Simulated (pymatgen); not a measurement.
# How thermal motion changes the powder pattern of RbBH₄

RbBH₄ in the orthorhombic space group C222, with a = 5.134 Å, b = 5.368 Å and c = 3.910 Å. The lines were computed for Cu Kα radiation (1.5418 Å) by kinematic theory, once with the atoms at rest and then with B factors that average 1.85 Å², 3.70 Å² and 7.40 Å². Each pattern is scaled to its strongest line; the right panel compares each line with its height for atoms at rest, relative to the line at the lowest angle.

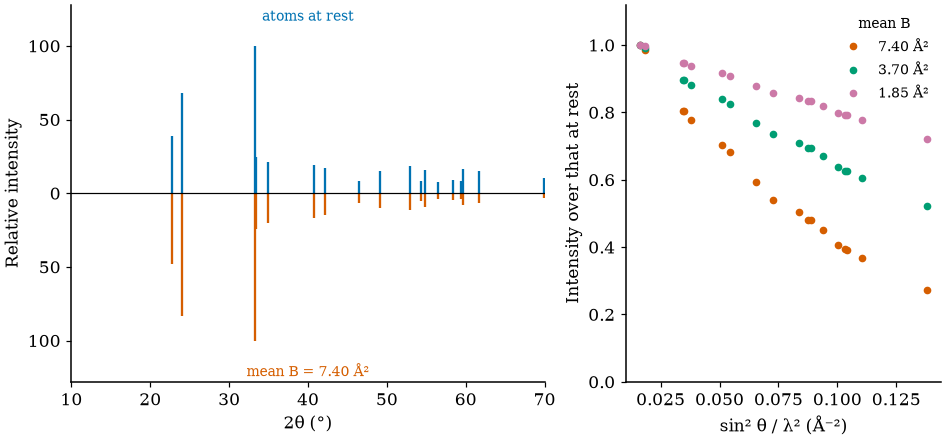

Thermal motion leaves every line where it is and weakens it by exp(−2B sin² θ/λ²), the more the higher the angle. (222) at 69.90°, the line at the highest angle that all runs share, keeps 27 % of its intensity when B averages 7.40 Å², measured against (001) at 22.74°. The formula with that mean B gives 17 %. The difference comes from the atoms' unlike B factors, which weigh differently in each line.

Run times and hardware (pymatgen, X-ray powder pattern, RbBH4): 4 runs, 1.2 s each, on 1 thread of Arm Neoverse V2, shared host.
